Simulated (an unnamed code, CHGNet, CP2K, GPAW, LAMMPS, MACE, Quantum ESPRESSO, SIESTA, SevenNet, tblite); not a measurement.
## Quantum ESPRESSO on glassy 55SiO2-25B2O3-10CaO-10K2O (mol %) (68 atoms): settings against a plane-wave reference

Aim: run glassy 55SiO2-25B2O3-10CaO-10K2O (mol %) (68 atoms) in Quantum ESPRESSO and see how near its forces come to a plane-wave reference.

Method: the method is named at each step, in Quantum ESPRESSO 7.5.

### Step 1. The starting structure

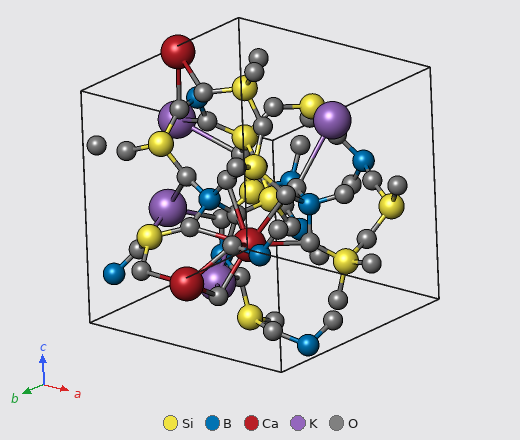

Start, viewed from a free direction; silicon yellow, boron blue, calcium red, potassium purple, oxygen grey. Bonds to atoms that aren't drawn are left out. Some periodic images of atoms are drawn too.

The cell holds 68 atoms: 11 Si, 10 B, 2 Ca, 4 K and 41 O. Cell: a = 9.642 Å, b = 9.642 Å, c = 9.642 Å, α = 90.0°, β = 90.0°, γ = 90.0°. 68 atoms (11 Si, 10 B, 2 Ca, 4 K, 41 O) placed at random at 2.27 g/cm³, melted at 3000 K for 20 ps at fixed volume with the Buckingham and Coulomb pair potential of Guillot and Sator (Geochim. Cosmochim. Acta 71, 1249 (2007)) with the boron terms of Wang et al. (J. Non-Cryst. Solids 498, 294 (2018)). Quenched from 3000 K to 300 K at 20 K/ps and fixed volume, held 10 ps at zero pressure, then minimised at fixed cell.

The yardstick, on the same geometry:

- method: Kohn-Sham DFT, PBE, PAW, plane waves (unnamed code); cutoff 420 eV, Γ point, fermi-dirac smearing of 0.05 eV; PAW set soft_2
- r.m.s. force component: 0.9646 eV/Å
- longest force: 3.193 eV/Å
- pressure: -0.7541 GPa
- gap (highest filled to lowest empty level): 1.893 eV
- SCF cycles: 9
- time: 8.9 s on 4 threads of Arm Neoverse V1, shared host
- CPU time: 34 s

### Step 2. PBE, sssp-1.3.0-efficiency, 60/480 Ry

Method: Kohn-Sham DFT, PBE, SSSP efficiency 1.3.0 pseudopotentials, plane waves.

Input file pw.in:

```
&control
  calculation = 'scf'
  pseudo_dir = './pseudo'
  outdir = './tmp'
  disk_io = 'none'
  tprnfor = .true.
  tstress = .true.
/
&system
  ibrav = 0
  nat = 68
  ntyp = 5
  ecutwfc = 60
  ecutrho = 480
  nosym = .true.
  occupations = 'smearing'
  smearing = 'fd'
  degauss = 0.003675
/
&electrons
  conv_thr = 3.4e-07
  electron_maxstep = 100
  mixing_beta = 0.4
  mixing_mode = 'plain'
  diagonalization = 'david'
/
ATOMIC_SPECIES
Si 28.085 Si.upf
B 10.810 B.upf
Ca 40.078 Ca.upf
K 39.098 K.upf
O 15.999 O.upf
CELL_PARAMETERS angstrom
9.64176 0.00000 0.00000
0.00000 9.64176 0.00000
0.00000 0.00000 9.64176
ATOMIC_POSITIONS crystal
Si 0.54177 0.47983 0.48466
Si 0.72937 0.82080 0.66484
Si 0.14565 0.15053 0.77447
Si 0.08327 0.61277 0.66697
Si 0.75244 0.45135 0.92074
Si 0.22678 0.20587 0.46864
Si 0.71684 0.23636 0.17722
Si 0.91051 0.16833 0.43441
Si 0.78392 0.92640 0.16840
Si 0.53026 0.61723 0.79186
Si 0.05232 0.66869 0.27656
B 0.18669 0.14435 0.06157
B 0.24930 0.51879 0.43442
B 0.68562 0.97109 0.42987
B 0.98521 0.87671 0.77886
B 0.08691 0.94005 0.21066
B 0.90325 0.71253 0.00603
B 0.51064 0.20727 0.37027
B 0.92656 0.35091 0.69103
B 0.80033 0.61542 0.45389
B 0.26799 0.59258 0.90004
Ca 0.04469 0.43897 0.00034
Ca 0.33410 0.38434 0.21359
K 0.46356 0.95658 0.96174
K 0.45669 0.73743 0.18926
K 0.32891 0.87487 0.52593
K 0.60437 0.15501 0.73542
O 0.03740 0.77446 0.67759
O 0.59345 0.08516 0.39284
O 0.76085 0.34688 0.05474
O 0.80687 0.36969 0.78387
O 0.89479 0.26349 0.57270
O 0.20593 0.60504 0.54945
O 0.07865 0.14179 0.41600
O 0.17249 0.55641 0.30920
O 0.23066 0.15748 0.92396
O 0.62444 0.75573 0.78159
O 0.24133 0.15956 0.63307
O 0.97404 0.48676 0.64247
O 0.53348 0.31168 0.47802
O 0.59425 0.50571 0.90110
O 0.36115 0.17413 0.36767
O 0.15232 0.57085 0.81778
O 0.22171 0.37376 0.46609
O 0.40055 0.53301 0.40512
O 0.78718 0.79156 0.06721
O 0.37826 0.66703 0.84452
O 0.99679 0.66210 0.11699
O 0.52733 0.53965 0.64233
O 0.98046 0.80515 0.91448
O 0.28180 0.52562 0.02540
O 0.12390 0.82383 0.28805
O 0.14164 0.26153 0.13047
O 0.84256 0.91517 0.74145
O 0.85136 0.58746 0.93596
O 0.82471 0.02514 0.45996
[... 8 atom lines left out ...]
O 0.70023 0.87917 0.30866
O 0.91740 0.63825 0.37313
O 0.94560 0.96642 0.19786
O 0.55837 0.26961 0.23541
K_POINTS gamma
```

Started as:

```bash
$ OMP_NUM_THREADS=1 mpirun -np 2 pw.x -in pw.in > output.txt
```

Log:

```text
Program PWSCF
     gamma-point specific algorithms are used
     Parallelization info
     sticks:   dense  smooth     PW     G-vecs:    dense   smooth      PW
     Min        6338    3166    789               536925   189742   23697
     Max        6339    3167    792               536926   189743   23704
     Sum       12677    6333   1581              1073851   379485   47401
     bravais-lattice index     =            0
     lattice parameter (alat)  =      18.2203  a.u.
     unit-cell volume          =    6048.7488 (a.u.)^3
     number of atoms/cell      =           68
     number of atomic types    =            5
     number of electrons       =       376.00
     number of Kohn-Sham states=          226
     kinetic-energy cutoff     =      60.0000  Ry
     charge density cutoff     =     480.0000  Ry
     scf convergence threshold =      3.4E-07
     mixing beta               =       0.4000
     number of iterations used =            8  plain     mixing
     Exchange-correlation= SLA  PW   PBX  PBC
                           (   1   4   3   4   0   0   0)
     crystal axes: (cart. coord. in units of alat)
               a(1) = (   1.000000   0.000000   0.000000 )
               a(2) = (   0.000000   1.000000   0.000000 )
               a(3) = (   0.000000   0.000000   1.000000 )
     reciprocal axes: (cart. coord. in units 2 pi/alat)
               b(1) = (  1.000000  0.000000  0.000000 )
               b(2) = (  0.000000  1.000000  0.000000 )
               b(3) = (  0.000000  0.000000  1.000000 )
     PseudoPot. # 1 for Si:
     Pseudo is Ultrasoft + core correction, Zval =  4.0
     PseudoPot. # 2 for B :
     Pseudo is Ultrasoft + core correction, Zval =  3.0
     PseudoPot. # 3 for Ca:
     Pseudo is Ultrasoft + core correction, Zval = 10.0
     PseudoPot. # 4 for K :
     Pseudo is Projector augmented-wave + core cor, Zval =  9.0
     PseudoPot. # 5 for O :
     Pseudo is Projector augmented-wave + core cor, Zval =  6.0
     atomic species   valence    mass     pseudopotential
     Si                4.00    28.08500     Si( 1.00)
     B                 3.00    10.81000     B ( 1.00)
     Ca               10.00    40.07800     Ca( 1.00)
     K                 9.00    39.09800     K ( 1.00)
     O                 6.00    15.99900     O ( 1.00)
     No symmetry found
   Cartesian axes
     number of k points=     1  Fermi-Dirac smearing, width (Ry)=  0.0037
                       cart. coord. in units 2pi/alat
        k(    1) = (   0.0000000   0.0000000   0.0000000), wk =   2.0000000
     Dense  grid:   536926 G-vectors     FFT dimensions: ( 128, 128, 128)
     Smooth grid:   189743 G-vectors     FFT dimensions: (  90,  90,  90)
     Initial potential from superposition of free atoms
     starting charge     375.9047, renormalised to     376.0000
     Starting wfcs are  300 randomized atomic wfcs
     Self-consistent Calculation
     iteration #  1     ecut=    60.00 Ry     beta= 0.40
     total energy              =   -2502.91479706 Ry
     estimated scf accuracy    <      14.94367725 Ry
     iteration #  2     ecut=    60.00 Ry     beta= 0.40
     total energy              =   -2506.27330031 Ry
     estimated scf accuracy    <       0.56848789 Ry
     iteration #  3     ecut=    60.00 Ry     beta= 0.40
     total energy              =   -2506.29824806 Ry
     estimated scf accuracy    <       0.25632625 Ry
     iteration #  4     ecut=    60.00 Ry     beta= 0.40
     total energy              =   -2506.33228280 Ry
     estimated scf accuracy    <       0.04584295 Ry
     iteration #  5     ecut=    60.00 Ry     beta= 0.40
     total energy              =   -2506.32901512 Ry
     estimated scf accuracy    <       0.01725094 Ry
     iteration #  6     ecut=    60.00 Ry     beta= 0.40
     total energy              =   -2506.33034434 Ry
     estimated scf accuracy    <       0.00168203 Ry
     iteration #  7     ecut=    60.00 Ry     beta= 0.40
     total energy              =   -2506.33107040 Ry
     estimated scf accuracy    <       0.00034975 Ry
     iteration #  8     ecut=    60.00 Ry     beta= 0.40
     total energy              =   -2506.33104421 Ry
     estimated scf accuracy    <       0.00010173 Ry
     iteration #  9     ecut=    60.00 Ry     beta= 0.40
     total energy              =   -2506.33107816 Ry
     estimated scf accuracy    <       0.00000727 Ry
     iteration # 10     ecut=    60.00 Ry     beta= 0.40
     total energy              =   -2506.33107934 Ry
     estimated scf accuracy    <       0.00000061 Ry
     iteration # 11     ecut=    60.00 Ry     beta= 0.40
     End of self-consistent calculation
          k = 0.0000 0.0000 0.0000 ( 23701 PWs)   bands (ev):
   -35.4309 -35.1138 -27.4155 -26.6560 -26.0439 -25.5487 -17.1483 -17.0479
   -16.9220 -16.7439 -16.6860 -16.5695 -16.4649 -16.3894 -16.3241 -16.2119
   -16.1839 -16.1174 -15.9965 -15.9606 -15.8209 -15.7096 -15.6360 -15.5826
   -15.5014 -15.3510 -15.2182 -15.1958 -15.1589 -15.0828 -15.0496 -14.9481
   -14.8110 -14.6546 -14.6140 -14.5267 -14.4490 -14.3366 -14.2711 -14.1984
   -14.0742 -14.0299 -13.9958 -13.7864 -13.6461 -13.5731 -13.4187 -13.3301
   -13.3099 -13.1908 -13.0714 -12.9148 -12.0385 -11.2330 -10.8071 -10.7645
   -10.1569 -10.1366  -9.9858  -9.5515  -9.4902  -9.4519  -9.1218  -9.0517
    -8.9111  -6.4377  -6.2694  -5.9295  -5.6513  -5.4570  -5.0143  -4.9343
    -4.9153  -4.7594  -4.6442  -4.4649  -4.3005  -4.0697  -3.9916  -3.8874
    -3.6364  -3.4779  -3.4086  -3.3423  -3.2656  -3.1400  -2.9813  -2.9504
    -2.8378  -2.7693  -2.6651  -2.6318  -2.4842  -2.3951  -2.2997  -2.2177
[...]
3.9857   4.1282   4.6180   4.9980   6.8973   8.2097   8.4704   8.5978
     8.7909   8.8971   9.0458   9.1719   9.3080   9.4448   9.5621   9.6589
     9.7677   9.8093   9.8565   9.9255   9.9885  10.0497  10.1366  10.2379
    10.3031  10.3577  10.4200  10.4766  10.5492  10.7124  10.7687  10.8121
    10.9500  11.0318  11.0888  11.1567  11.1893  11.2668  11.3412  11.4910
    11.5077  11.5692
     the Fermi energy is     5.9476 ev
!    total energy              =   -2506.33107956 Ry
     estimated scf accuracy    <       0.00000008 Ry
     smearing contrib. (-TS)   =      -0.00000000 Ry
     internal energy E=F+TS    =   -2506.33107956 Ry
     The total energy is F=E-TS. E is the sum of the following terms:
     one-electron contribution =   -1076.25763115 Ry
     hartree contribution      =     731.88594829 Ry
     xc contribution           =    -477.75925258 Ry
     ewald contribution        =   -1073.11585411 Ry
     one-center paw contrib.   =    -611.08429001 Ry
     convergence has been achieved in  11 iterations
     Forces acting on atoms (cartesian axes, Ry/au):
     atom    1 type  1   force =     0.00625032   -0.02866723    0.02708657
     atom    2 type  1   force =     0.06219897   -0.01399860   -0.05261010
     atom    3 type  1   force =    -0.11573227   -0.04145534   -0.00971885
     atom    4 type  1   force =    -0.02914451    0.00508241   -0.01590529
     atom    5 type  1   force =     0.03092333    0.03985629   -0.04746322
     atom    6 type  1   force =    -0.02365804    0.08769243    0.00344033
     atom    7 type  1   force =     0.02019222   -0.03665819    0.06515061
     atom    8 type  1   force =    -0.05724134   -0.01351069    0.06100747
     atom    9 type  1   force =     0.05594277   -0.03837703    0.03293938
     atom   10 type  1   force =     0.01888154   -0.02411585   -0.04497099
     atom   11 type  1   force =    -0.06896486    0.00622338   -0.02005079
     atom   12 type  2   force =    -0.09043427    0.05621773    0.05764064
[...]
atom   64 type  5   force =     0.00917456    0.00289996   -0.02650641
     atom   65 type  5   force =    -0.03021751   -0.03380189   -0.02852711
     atom   66 type  5   force =    -0.02714353   -0.01669082    0.02022051
     atom   67 type  5   force =     0.06633178    0.01504013    0.00300219
     atom   68 type  5   force =    -0.02239805    0.03457244   -0.05805866
     Total force =     0.534480     Total SCF correction =     0.000439
     Computing stress (Cartesian axis) and pressure
          total   stress  (Ry/bohr**3)                   (kbar)     P=       -8.83
  -0.00009662  -0.00006564   0.00008432          -14.21       -9.66       12.40
  -0.00006564  -0.00007836   0.00001561           -9.66      -11.53        2.30
   0.00008432   0.00001561  -0.00000520           12.40        2.30       -0.76
     Message from routine punch:
     Nothing written, as per user request (disk_io='none')
```

Banners, paths, timers and routine set-up lines are dropped from the logs unmarked, and long logs keep their key lines alone; longer cuts are marked.

Numbers from this run, and their distance from the reference:

| Quantity | Value |
| --- | --- |
| r.m.s. force component | 0.9621 eV/Å |
| r.m.s. difference of force components | 30.94 meV/Å |
| longest difference of force vectors | 103.8 meV/Å |
| force difference over r.m.s. force | 3.207 % |
| slope of forces against the reference's | 0.9969 |
| correlation of force components | 0.9995 |
| gap (highest filled to lowest empty level) | 1.899 eV |
| gap difference | 0.0062 eV |
| pressure | -0.8833 GPa |
| pressure difference | -0.1292 GPa |

Length of the force difference by element (eV/Å):

| element | atoms | mean | most |
| --- | --- | --- | --- |
| B | 10 | 0.017 | 0.026 |
| Ca | 2 | 0.0066 | 0.0094 |
| K | 4 | 9.0e-4 | 0.0018 |
| O | 41 | 0.062 | 0.10 |
| Si | 11 | 0.017 | 0.027 |

Levels nearest the highest filled one (eV from it): -1.91, -1.90, -1.79, -1.71, -1.62, -1.56, -1.23, -1.20, -1.01, -0.87, -0.38, 0.00, 1.90, 3.21, 3.47, 3.60, 3.79, 3.90, 4.05, 4.17, 4.31, 4.45, 4.56, 4.66.

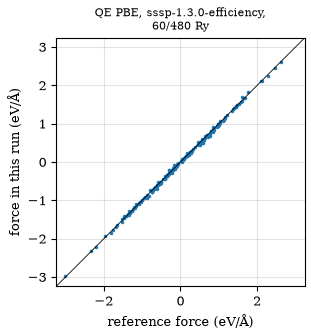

Force components against those of the reference; the line marks equality.

Local excerpt of 9 atoms (numbers count through the whole input) about Si3, picked at random; x, y, z are measured from there.

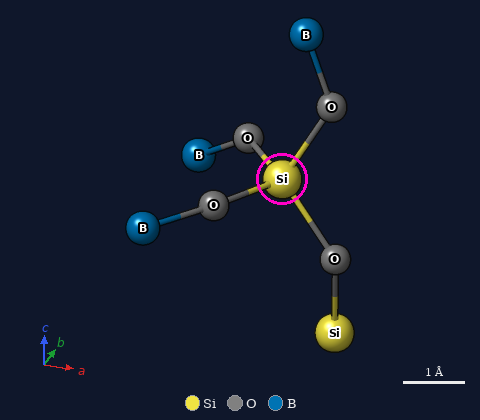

The atoms of the table, within 3.1 Å (arrows a, b, c point along x, y, z); some may hide others; the central atom is ringed.

| atom | x | y | z | distance (Å) | bonds | Fx | Fy | Fz (eV/Å) |
| --- | --- | --- | --- | --- | --- | --- | --- | --- |
| Si3 | 0.00 | 0.00 | 0.00 | 0.00 | 4 | -2.98 | -1.07 | -0.25 |
| O57 | -0.71 | -1.45 | 0.06 | 1.62 | 2 | 0.83 | 0.69 | -0.20 |
| O58 | -1.03 | 1.27 | 0.00 | 1.64 | 3 | 0.72 | -0.05 | 1.32 |
| O38 | 0.92 | 0.09 | -1.36 | 1.65 | 3 | 1.47 | -0.66 | 0.19 |
| O36 | 0.82 | 0.07 | 1.44 | 1.66 | 3 | 1.66 | -0.38 | -0.22 |
| B12 | 0.40 | -0.06 | 2.77 | 2.80 | 3 | -2.33 | 1.45 | 1.48 |
| B19 | -2.11 | 1.93 | -0.80 | 2.97 | 4 | 1.08 | 0.17 | -1.29 |
| B15 | -1.55 | -2.64 | 0.04 | 3.06 | 4 | -0.44 | -1.63 | 1.48 |
| Si6 | 0.78 | 0.53 | -2.95 | 3.10 | 4 | -0.61 | 2.25 | 0.09 |

Forces lie 3.2 % from the reference's.

The difference per atom is largest on O (0.062 eV/Å on average, against 0.017 on B).

### Step 3. What came out

```json
{
 "force difference from the reference": "QE PBE, sssp-1.3.0-efficiency, 60/480 Ry, 3.2 %"
}
```

PBE on plane waves or a grid with other potentials, cutoffs or grids differs from the reference by 3.2 % (QE PBE, sssp-1.3.0-efficiency, 60/480 Ry) of the r.m.s. force; this holds the reference's own error, so differences of a few per cent don't tell which side is nearer the exact PBE result (QE's 60 Ry are 816 eV, against the reference's 420 eV). PBE gaps agree with the reference's 1.89 eV within 0.007 eV. The quench rate of 20 K/ps is many orders above laboratory rates, so the cell is likely richer in defects and strain than a real sample. The network of bonds at the start is that of the classical potential that made the cell, and needn't be the one that DFT or experiment would give. The electronic-structure runs sample only Γ, in a cell whose shortest periodic width is 10 Å.

[Also dropped from logs without a mark: logging warnings of Python, and SIESTA's first energy breakdown and zero terms.]

[Logs are printed without paths, hosts, clocks, repeated set-up lines and the standing remarks that a program may print on its own settings, such as how far it seeks lower states.]

[Hosts, paths, dates, database ids (printed as entryN), source tags and the programs' standing remarks are cut or masked in the printed files.]
